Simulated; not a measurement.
# Si2F (quartet): wB97M-V, B2PLYP, RPA-PBE over vertical spin and charge gaps and displaced geometries, cc-pVDZ

Aim: run Si2F (quartet) with these functionals over vertical spin and charge gaps and displaced geometries, and hold them against the top wave-function level at the same points.

Method: cc-pVDZ, all electrons in the functionals, frozen cores in the correlation of double hybrids and RPA; program: unnamed code, Gaussian basis.

The runs, in order: wB97M-V, B2PLYP, RPA-PBE, at charge 0, quartet; charge 0, doublet; charge 0, sextet; charge 1, triplet; charge 1, quintet; displaced geometry v1; displaced geometry v2.

31 further runs of the same task are left out: 10 for a known fault of the program, 10 that didn't finish, 11 set aside as unsound or not needed.

## Step 1: The system

The geometry is a PBE0/def2-TZVP stationary point (not a proven minimum).

3 atoms, charge 0, spin multiplicity 4.

Atoms are counted from 1 here; the program's logs count them from 0.

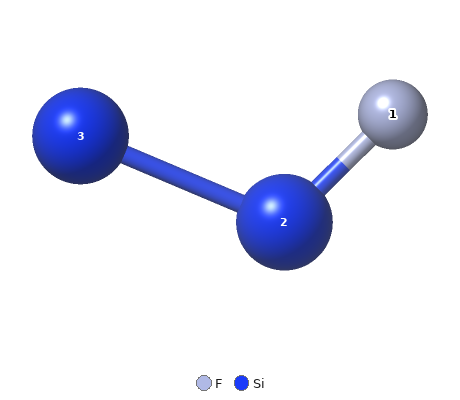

The geometry (fluorine light blue, silicon blue); atoms are numbered from 1 in the order of the file.

No dispersion term is added; wB97M-V holds VV10 nonlocal correlation.

The geometry shown and the zero of energy belong to the point charge 0, quartet. The yardstick, UCCSDT(Q), and other wave-function levels (R restricted, U unrestricted, valence and pair active spaces) come from earlier runs.

## Step 2: wB97M-V, charge 0, quartet

File in.yaml:

```yaml
crystal:
  periodic: [false, false, false]
  atoms:
    - {symbol: F, position_ang: [0.000000, -0.606197, 1.621189]}
    - {symbol: Si, position_ang: [0.000000, 0.594494, 0.550881]}
    - {symbol: Si, position_ang: [0.000000, -0.184433, -1.647532]}
basis:
  gaussian: {orbitals: cc-pVDZ}
magnetization: {spin_polarized: true, initial_magnetization: 3}
hamiltonian: {xc: {name: wB97M-V}}
output: {forces: true, orbitals: {seedname: orbitals}}
```

Run with:

```bash
> dft run in.yaml --threads 1 --pin off --events-out ev --progress --plain --max-ram 2393MiB
```

Standard output, shortened:

```text
Functional definition: wB97M-V
  name "wB97M-V"
  cite "Mardirossian & Head-Gordon, J. Chem. Phys. 144, 214110 (2016) doi:10.1063/1.4952647"
  cite "Becke, J. Chem. Phys. 107, 8554 (1997) doi:10.1063/1.475007"
  cite "Vydrov & Van Voorhis, J. Chem. Phys. 133, 244103 (2010) doi:10.1063/1.3521275"
  # Of w^i u^j: cxij and so on, Table III.
[...]
  gx(w, u) = 1 - cx + cx01*u + cx10*w
  gss(w, u) = css00 + css04*u^4 + css10*w + css20*w^2 + css43*w^4*u^3
  gos(w, u) = cos00 + cos10*w + (cos20 + cos21*u)*w^2 + (cos60 + cos61*u)*w^6
[...]
      + integral(e_c_pw_mod_opposite_spin*gos(b97_w_opposite, b97_u_opposite)) + vv10(b, c)
499 factors; integrals over basis functions are off by at most 8.0e-4 eV
148 factors; integrals over basis functions are off by at most 1.4e-5 eV
[...]
mean field -18468.09856627 eV, -678.6901041837 hartree, gradient 2.7e-5 eV, S^2 3.753579; 0 other end points of the search recorded, 0 dependent functions left out
[...]
reference -18468.09859609 eV, -678.6901052795 hartree; 20, 17 occupied and 30, 33 virtual orbitals, 499 factors
Total energy: -18468.09859609 eV, -678.6901052795 hartree
Atom 0 at     0.000000    -0.606197     1.621189 Å, force     0.000000    -1.328961     1.107218 eV/Å
Atom 1 at     0.000000     0.594494     0.550881 Å, force    -0.000000     1.456084    -0.867786 eV/Å
Atom 2 at     0.000000    -0.184433    -1.647532 Å, force     0.000000    -0.127122    -0.239432 eV/Å
Dipole moment:    -0.000000     0.210983    -0.010381 e Å
```

Run time: 9 s. Hardware: 1 thread of AMD EPYC, shared host.

From the report: ⟨S²⟩ of the determinant 3.754 (pure quartet: 3.75).

## Step 3: wB97M-V, charge 0, doublet

in.yaml: that of step 2 with these lines changed.

```diff
@@ -8,4 +8,4 @@
   gaussian: {orbitals: cc-pVDZ}
-magnetization: {spin_polarized: true, initial_magnetization: 3}
+magnetization: {spin_polarized: true, initial_magnetization: 1}
 hamiltonian: {xc: {name: wB97M-V}}
-output: {forces: true, orbitals: {seedname: orbitals}}
+output: {orbitals: {seedname: orbitals}}
```

Same command.

Standard output, shortened:

```text
Functional definition: wB97M-V
  name "wB97M-V"
  cite "Mardirossian & Head-Gordon, J. Chem. Phys. 144, 214110 (2016) doi:10.1063/1.4952647"
  cite "Becke, J. Chem. Phys. 107, 8554 (1997) doi:10.1063/1.475007"
  cite "Vydrov & Van Voorhis, J. Chem. Phys. 133, 244103 (2010) doi:10.1063/1.3521275"
  # Of w^i u^j: cxij and so on, Table III.
[...]
  gx(w, u) = 1 - cx + cx01*u + cx10*w
  gss(w, u) = css00 + css04*u^4 + css10*w + css20*w^2 + css43*w^4*u^3
  gos(w, u) = cos00 + cos10*w + (cos20 + cos21*u)*w^2 + (cos60 + cos61*u)*w^6
[...]
      + integral(e_c_pw_mod_opposite_spin*gos(b97_w_opposite, b97_u_opposite)) + vv10(b, c)
499 factors; integrals over basis functions are off by at most 8.0e-4 eV
148 factors; integrals over basis functions are off by at most 1.4e-5 eV
[...]
mean field -18468.10922411 eV, -678.6904958521 hartree, gradient 6.5e-6 eV, S^2 1.102422; 10 other end points of the search recorded, 0 dependent functions left out
reference -18468.10925445 eV, -678.6904969668 hartree; 19, 18 occupied and 31, 32 virtual orbitals, 499 factors
Total energy: -18468.10925445 eV, -678.6904969668 hartree
```

Run time: 74 s. Hardware: 1 thread of AMD EPYC, shared host.

From the report: ⟨S²⟩ of the determinant 1.102 (pure doublet: 0.75).

From charge 0, quartet: -1.0 kJ/mol.

## Step 4: wB97M-V, charge 0, sextet

in.yaml: that of step 3 with these lines changed.

```diff
@@ -8,4 +8,4 @@
   gaussian: {orbitals: cc-pVDZ}
-magnetization: {spin_polarized: true, initial_magnetization: 1}
+magnetization: {spin_polarized: true, initial_magnetization: 5}
 hamiltonian: {xc: {name: wB97M-V}}
-output: {orbitals: {seedname: orbitals}}
+output: {forces: true, orbitals: {seedname: orbitals}}
```

The command is unchanged.

Standard output, shortened:

```text
Functional definition: wB97M-V
  name "wB97M-V"
  cite "Mardirossian & Head-Gordon, J. Chem. Phys. 144, 214110 (2016) doi:10.1063/1.4952647"
  cite "Becke, J. Chem. Phys. 107, 8554 (1997) doi:10.1063/1.475007"
  cite "Vydrov & Van Voorhis, J. Chem. Phys. 133, 244103 (2010) doi:10.1063/1.3521275"
  # Of w^i u^j: cxij and so on, Table III.
[...]
  gx(w, u) = 1 - cx + cx01*u + cx10*w
  gss(w, u) = css00 + css04*u^4 + css10*w + css20*w^2 + css43*w^4*u^3
  gos(w, u) = cos00 + cos10*w + (cos20 + cos21*u)*w^2 + (cos60 + cos61*u)*w^6
[...]
      + integral(e_c_pw_mod_opposite_spin*gos(b97_w_opposite, b97_u_opposite)) + vv10(b, c)
499 factors; integrals over basis functions are off by at most 8.0e-4 eV
148 factors; integrals over basis functions are off by at most 1.4e-5 eV
[...]
mean field -18463.91648738 eV, -678.5364156193 hartree, gradient 5.5e-5 eV, S^2 8.750977; 0 other end points of the search recorded, 0 dependent functions left out
[...]
reference -18463.91651649 eV, -678.5364166890 hartree; 21, 16 occupied and 29, 34 virtual orbitals, 499 factors
Total energy: -18463.91651649 eV, -678.5364166890 hartree
Atom 0 at     0.000000    -0.606197     1.621189 Å, force     0.000000    -1.389846     1.348081 eV/Å
Atom 1 at     0.000000     0.594494     0.550881 Å, force    -0.000000     1.382428    -1.200756 eV/Å
Atom 2 at     0.000000    -0.184433    -1.647532 Å, force     0.000000     0.007418    -0.147325 eV/Å
Dipole moment:    -0.000000     0.217920    -0.164166 e Å
```

It took 9 s on 1 thread of AMD EPYC, shared host.

From the report: ⟨S²⟩ of the determinant 8.751 (pure sextet: 8.75).

From charge 0, quartet: +403.5 kJ/mol.

## Step 5: wB97M-V, charge 1, triplet

in.yaml: that of step 4 with these lines changed.

```diff
@@ -8,3 +8,4 @@
   gaussian: {orbitals: cc-pVDZ}
-magnetization: {spin_polarized: true, initial_magnetization: 5}
+total_charge: 1
+magnetization: {spin_polarized: true, initial_magnetization: 2}
 hamiltonian: {xc: {name: wB97M-V}}
```

Same command.

Standard output, shortened:

```text
Functional definition: wB97M-V
  name "wB97M-V"
  cite "Mardirossian & Head-Gordon, J. Chem. Phys. 144, 214110 (2016) doi:10.1063/1.4952647"
  cite "Becke, J. Chem. Phys. 107, 8554 (1997) doi:10.1063/1.475007"
  cite "Vydrov & Van Voorhis, J. Chem. Phys. 133, 244103 (2010) doi:10.1063/1.3521275"
  # Of w^i u^j: cxij and so on, Table III.
[...]
  gx(w, u) = 1 - cx + cx01*u + cx10*w
  gss(w, u) = css00 + css04*u^4 + css10*w + css20*w^2 + css43*w^4*u^3
  gos(w, u) = cos00 + cos10*w + (cos20 + cos21*u)*w^2 + (cos60 + cos61*u)*w^6
[...]
      + integral(e_c_pw_mod_opposite_spin*gos(b97_w_opposite, b97_u_opposite)) + vv10(b, c)
499 factors; integrals over basis functions are off by at most 8.0e-4 eV
148 factors; integrals over basis functions are off by at most 1.4e-5 eV
[...]
mean field -18460.49591353 eV, -678.4107118487 hartree, gradient 2.8e-5 eV, S^2 2.009680; 3 other end points of the search recorded, 0 dependent functions left out
[...]
reference -18460.49594501 eV, -678.4107130056 hartree; 19, 17 occupied and 31, 33 virtual orbitals, 499 factors
Total energy: -18460.49594501 eV, -678.4107130056 hartree
Atom 0 at     0.000000    -0.606197     1.621189 Å, force     0.000000    -0.357973     0.316252 eV/Å
Atom 1 at     0.000000     0.594494     0.550881 Å, force    -0.000000     0.692771     0.624278 eV/Å
Atom 2 at     0.000000    -0.184433    -1.647532 Å, force     0.000000    -0.334798    -0.940531 eV/Å
Dipole moment:    -0.000000     0.283783    -0.709768 e Å
```

Run time: 13 s. Hardware: 1 thread of AMD EPYC, shared host.

From the report: ⟨S²⟩ of the determinant 2.010 (pure triplet: 2.00).

From charge 0, quartet: +733.5 kJ/mol.

## Step 6: wB97M-V, charge 1, quintet

in.yaml: that of step 5 with these lines changed.

```diff
@@ -9,4 +9,4 @@
 total_charge: 1
-magnetization: {spin_polarized: true, initial_magnetization: 2}
+magnetization: {spin_polarized: true, initial_magnetization: 4}
 hamiltonian: {xc: {name: wB97M-V}}
-output: {forces: true, orbitals: {seedname: orbitals}}
+output: {orbitals: {seedname: orbitals}}
```

The command is unchanged.

Standard output, shortened:

```text
Functional definition: wB97M-V
  name "wB97M-V"
  cite "Mardirossian & Head-Gordon, J. Chem. Phys. 144, 214110 (2016) doi:10.1063/1.4952647"
  cite "Becke, J. Chem. Phys. 107, 8554 (1997) doi:10.1063/1.475007"
  cite "Vydrov & Van Voorhis, J. Chem. Phys. 133, 244103 (2010) doi:10.1063/1.3521275"
  # Of w^i u^j: cxij and so on, Table III.
[...]
  gx(w, u) = 1 - cx + cx01*u + cx10*w
  gss(w, u) = css00 + css04*u^4 + css10*w + css20*w^2 + css43*w^4*u^3
  gos(w, u) = cos00 + cos10*w + (cos20 + cos21*u)*w^2 + (cos60 + cos61*u)*w^6
[...]
      + integral(e_c_pw_mod_opposite_spin*gos(b97_w_opposite, b97_u_opposite)) + vv10(b, c)
499 factors; integrals over basis functions are off by at most 8.0e-4 eV
148 factors; integrals over basis functions are off by at most 1.4e-5 eV
[...]
mean field -18457.51259958 eV, -678.3010770831 hartree, gradient 3.2e-5 eV, S^2 6.001002; 0 other end points of the search recorded, 0 dependent functions left out
reference -18457.51263017 eV, -678.3010782074 hartree; 20, 16 occupied and 30, 34 virtual orbitals, 499 factors
Total energy: -18457.51263017 eV, -678.3010782074 hartree
```

Wall time 10 s (1 thread of AMD EPYC, shared host).

From the report: ⟨S²⟩ of the determinant 6.001 (pure quintet: 6.00).

From charge 0, quartet: +1021.4 kJ/mol.

## Step 7: wB97M-V, displaced geometry v1

File in.yaml:

```yaml
crystal:
  periodic: [false, false, false]
  atoms:
    - {symbol: F, position_ang: [-0.017298, -0.616294, 1.645445]}
    - {symbol: Si, position_ang: [-0.018131, 0.568254, 0.563984]}
    - {symbol: Si, position_ang: [0.029833, -0.151363, -1.677043]}
basis:
  gaussian: {orbitals: cc-pVDZ}
magnetization: {spin_polarized: true, initial_magnetization: 3}
hamiltonian: {xc: {name: wB97M-V}}
output: {forces: true, orbitals: {seedname: orbitals}}
```

Same command.

Standard output, shortened:

```text
Functional definition: wB97M-V
  name "wB97M-V"
  cite "Mardirossian & Head-Gordon, J. Chem. Phys. 144, 214110 (2016) doi:10.1063/1.4952647"
  cite "Becke, J. Chem. Phys. 107, 8554 (1997) doi:10.1063/1.475007"
  cite "Vydrov & Van Voorhis, J. Chem. Phys. 133, 244103 (2010) doi:10.1063/1.3521275"
  # Of w^i u^j: cxij and so on, Table III.
[...]
  gx(w, u) = 1 - cx + cx01*u + cx10*w
  gss(w, u) = css00 + css04*u^4 + css10*w + css20*w^2 + css43*w^4*u^3
  gos(w, u) = cos00 + cos10*w + (cos20 + cos21*u)*w^2 + (cos60 + cos61*u)*w^6
[...]
      + integral(e_c_pw_mod_opposite_spin*gos(b97_w_opposite, b97_u_opposite)) + vv10(b, c)
499 factors; integrals over basis functions are off by at most 8.5e-4 eV
148 factors; integrals over basis functions are off by at most 1.4e-5 eV
[...]
mean field -18468.08794001 eV, -678.6897136758 hartree, gradient 2.7e-5 eV, S^2 3.753642; 0 other end points of the search recorded, 0 dependent functions left out
[...]
reference -18468.08796984 eV, -678.6897147719 hartree; 20, 17 occupied and 30, 33 virtual orbitals, 499 factors
Total energy: -18468.08796984 eV, -678.6897147719 hartree
Atom 0 at    -0.017298    -0.616294     1.645445 Å, force     0.003769    -1.470624     1.175611 eV/Å
Atom 1 at    -0.018131     0.568254     0.563984 Å, force    -0.005899     1.570123    -1.140693 eV/Å
Atom 2 at     0.029833    -0.151363    -1.677043 Å, force     0.002129    -0.099499    -0.034918 eV/Å
Dipole moment:    -0.003161     0.202279    -0.000338 e Å
```

It took 11 s on 1 thread of AMD EPYC, shared host.

From the report: ⟨S²⟩ of the determinant 3.754 (pure quartet: 3.75).

From charge 0, quartet: +1.0 kJ/mol.

## Step 8: wB97M-V, displaced geometry v2

File in.yaml:

```yaml
crystal:
  periodic: [false, false, false]
  atoms:
    - {symbol: F, position_ang: [0.094576, -0.600340, 1.615582]}
    - {symbol: Si, position_ang: [-0.070298, 0.608725, 0.556867]}
    - {symbol: Si, position_ang: [0.006322, -0.202626, -1.649726]}
basis:
  gaussian: {orbitals: cc-pVDZ}
magnetization: {spin_polarized: true, initial_magnetization: 3}
hamiltonian: {xc: {name: wB97M-V}}
output: {forces: true, orbitals: {seedname: orbitals}}
```

The command is unchanged.

Standard output, shortened:

```text
Functional definition: wB97M-V
  name "wB97M-V"
  cite "Mardirossian & Head-Gordon, J. Chem. Phys. 144, 214110 (2016) doi:10.1063/1.4952647"
  cite "Becke, J. Chem. Phys. 107, 8554 (1997) doi:10.1063/1.475007"
  cite "Vydrov & Van Voorhis, J. Chem. Phys. 133, 244103 (2010) doi:10.1063/1.3521275"
  # Of w^i u^j: cxij and so on, Table III.
[...]
  gx(w, u) = 1 - cx + cx01*u + cx10*w
  gss(w, u) = css00 + css04*u^4 + css10*w + css20*w^2 + css43*w^4*u^3
  gos(w, u) = cos00 + cos10*w + (cos20 + cos21*u)*w^2 + (cos60 + cos61*u)*w^6
[...]
      + integral(e_c_pw_mod_opposite_spin*gos(b97_w_opposite, b97_u_opposite)) + vv10(b, c)
499 factors; integrals over basis functions are off by at most 8.1e-4 eV
148 factors; integrals over basis functions are off by at most 1.3e-5 eV
[...]
mean field -18468.11521405 eV, -678.6907159784 hartree, gradient 2.9e-5 eV, S^2 3.753703; 0 other end points of the search recorded, 0 dependent functions left out
[...]
reference -18468.11524391 eV, -678.6907170755 hartree; 20, 17 occupied and 30, 33 virtual orbitals, 499 factors
Total energy: -18468.11524391 eV, -678.6907170755 hartree
Atom 0 at     0.094576    -0.600340     1.615582 Å, force     0.150996    -1.110123     0.938994 eV/Å
Atom 1 at    -0.070298     0.608725     0.556867 Å, force    -0.156389     1.161146    -0.849526 eV/Å
Atom 2 at     0.006322    -0.202626    -1.649726 Å, force     0.005393    -0.051022    -0.089469 eV/Å
Dipole moment:    -0.027575     0.217452    -0.012251 e Å
```

It took 11 s on 1 thread of AMD EPYC, shared host.

From the report: ⟨S²⟩ of the determinant 3.754 (pure quartet: 3.75).

From charge 0, quartet: -1.6 kJ/mol.

## Step 9: B2PLYP, charge 0, quartet

File in.yaml:

```yaml
crystal:
  periodic: [false, false, false]
  atoms:
    - {symbol: F, position_ang: [0.000000, -0.606197, 1.621189]}
    - {symbol: Si, position_ang: [0.000000, 0.594494, 0.550881]}
    - {symbol: Si, position_ang: [0.000000, -0.184433, -1.647532]}
basis:
  gaussian: {orbitals: cc-pVDZ}
magnetization: {spin_polarized: true, initial_magnetization: 3}
hamiltonian: {xc: {name: B2PLYP}}
correlation: {electrons: outside_noble_gas}
```

Launched as before.

Standard output, shortened:

```text
Functional definition: B2PLYP
  name "B2PLYP"
  cite "Grimme, J. Chem. Phys. 124, 034108 (2006) doi:10.1063/1.2148954"
  cite "Becke, Phys. Rev. A 38, 3098 (1988) doi:10.1103/PhysRevA.38.3098"
  cite "Lee, Yang & Parr, Phys. Rev. B 37, 785 (1988) doi:10.1103/PhysRevB.37.785"
[...]
499 factors; integrals over basis functions are off by at most 8.0e-4 eV
[...]
mean field -18458.09315814 eV, -678.3224122169 hartree, gradient 5.6e-6 eV, S^2 3.757900; 0 other end points of the search recorded, 0 dependent functions left out
11 core orbitals not correlated: weight in the atoms' cores, before any rotation towards them, 1.000 or more for the frozen orbitals, at most 0.000 for the correlated occupied ones
reference -18458.09328079 eV, -678.3224167241 hartree; 9, 6 occupied and 30, 33 virtual orbitals, 499 factors
second order -10.81570817 eV of doubles, -0.00000000 eV of singles
Total energy: -18461.01352200 eV, -678.4297336090 hartree
```

Run time: 2.3 s. Hardware: 1 thread of AMD EPYC, shared host.

From the report: ⟨S²⟩ of the determinant 3.758 (pure quartet: 3.75).

## Step 10: B2PLYP, charge 0, doublet

in.yaml: that of step 9 with these lines changed.

```diff
@@ -8,3 +8,3 @@
   gaussian: {orbitals: cc-pVDZ}
-magnetization: {spin_polarized: true, initial_magnetization: 3}
+magnetization: {spin_polarized: true, initial_magnetization: 1}
 hamiltonian: {xc: {name: B2PLYP}}
```

Launched as before.

Standard output, shortened:

```text
Functional definition: B2PLYP
  name "B2PLYP"
  cite "Grimme, J. Chem. Phys. 124, 034108 (2006) doi:10.1063/1.2148954"
  cite "Becke, Phys. Rev. A 38, 3098 (1988) doi:10.1103/PhysRevA.38.3098"
  cite "Lee, Yang & Parr, Phys. Rev. B 37, 785 (1988) doi:10.1103/PhysRevB.37.785"
[...]
499 factors; integrals over basis functions are off by at most 8.0e-4 eV
[...]
mean field -18458.10884969 eV, -678.3229888705 hartree, gradient 2.9e-6 eV, S^2 1.490092; 15 other end points of the search recorded, 0 dependent functions left out
11 core orbitals not correlated: weight in the atoms' cores, before any rotation towards them, 1.000 or more for the frozen orbitals, at most 0.000 for the correlated occupied ones
reference -18458.10897067 eV, -678.3229933165 hartree; 8, 7 occupied and 31, 32 virtual orbitals, 499 factors
second order -10.58449275 eV of doubles, -0.00000000 eV of singles
Total energy: -18460.96678371 eV, -678.4280160087 hartree
```

Wall time 34 s (1 thread of AMD EPYC, shared host).

From the report: ⟨S²⟩ of the determinant 1.490 (pure doublet: 0.75). The determinant is far from a pure spin state, so its energy mixes those of several spin states (harmless only where they are near-degenerate, as at dissociation).

From charge 0, quartet: +4.5 kJ/mol.

## Step 11: B2PLYP, charge 0, sextet

in.yaml: that of step 10 with these lines changed.

```diff
@@ -8,3 +8,3 @@
   gaussian: {orbitals: cc-pVDZ}
-magnetization: {spin_polarized: true, initial_magnetization: 1}
+magnetization: {spin_polarized: true, initial_magnetization: 5}
 hamiltonian: {xc: {name: B2PLYP}}
```

Same command.

Standard output, shortened:

```text
Functional definition: B2PLYP
  name "B2PLYP"
  cite "Grimme, J. Chem. Phys. 124, 034108 (2006) doi:10.1063/1.2148954"
  cite "Becke, Phys. Rev. A 38, 3098 (1988) doi:10.1103/PhysRevA.38.3098"
  cite "Lee, Yang & Parr, Phys. Rev. B 37, 785 (1988) doi:10.1103/PhysRevB.37.785"
[...]
499 factors; integrals over basis functions are off by at most 8.0e-4 eV
[...]
mean field -18454.55640181 eV, -678.1924388189 hartree, gradient 6.6e-6 eV, S^2 8.752995; 0 other end points of the search recorded, 0 dependent functions left out
11 core orbitals not correlated: weight in the atoms' cores, before any rotation towards them, 1.000 or more for the frozen orbitals, at most 0.000 for the correlated occupied ones
reference -18454.55651756 eV, -678.1924430727 hartree; 10, 5 occupied and 29, 34 virtual orbitals, 499 factors
second order -9.47602496 eV of doubles, -0.00000000 eV of singles
Total energy: -18457.11504430 eV, -678.2864671961 hartree
```

Run time: 2.7 s. Hardware: 1 thread of AMD EPYC, shared host.

From the report: ⟨S²⟩ of the determinant 8.753 (pure sextet: 8.75).

From charge 0, quartet: +376.1 kJ/mol.

## Step 12: B2PLYP, charge 1, triplet

in.yaml: that of step 11 with these lines changed.

```diff
@@ -8,3 +8,4 @@
   gaussian: {orbitals: cc-pVDZ}
-magnetization: {spin_polarized: true, initial_magnetization: 5}
+total_charge: 1
+magnetization: {spin_polarized: true, initial_magnetization: 2}
 hamiltonian: {xc: {name: B2PLYP}}
```

The command is unchanged.

Standard output, shortened:

```text
Functional definition: B2PLYP
  name "B2PLYP"
  cite "Grimme, J. Chem. Phys. 124, 034108 (2006) doi:10.1063/1.2148954"
  cite "Becke, Phys. Rev. A 38, 3098 (1988) doi:10.1103/PhysRevA.38.3098"
  cite "Lee, Yang & Parr, Phys. Rev. B 37, 785 (1988) doi:10.1103/PhysRevB.37.785"
[...]
499 factors; integrals over basis functions are off by at most 8.0e-4 eV
[...]
mean field -18450.56232359 eV, -678.0456591517 hartree, gradient 6.1e-6 eV, S^2 2.039579; 4 other end points of the search recorded, 0 dependent functions left out
11 core orbitals not correlated: weight in the atoms' cores, before any rotation towards them, 1.000 or more for the frozen orbitals, at most 0.000 for the correlated occupied ones
reference -18450.56244274 eV, -678.0456635302 hartree; 8, 6 occupied and 31, 33 virtual orbitals, 499 factors
second order -10.37570636 eV of doubles, -0.00000000 eV of singles
Total energy: -18453.36388346 eV, -678.1486145777 hartree
```

It took 4.7 s on 1 thread of AMD EPYC, shared host.

From the report: ⟨S²⟩ of the determinant 2.040 (pure triplet: 2.00).

From charge 0, quartet: +738.1 kJ/mol.

[end of part 1 of 2]
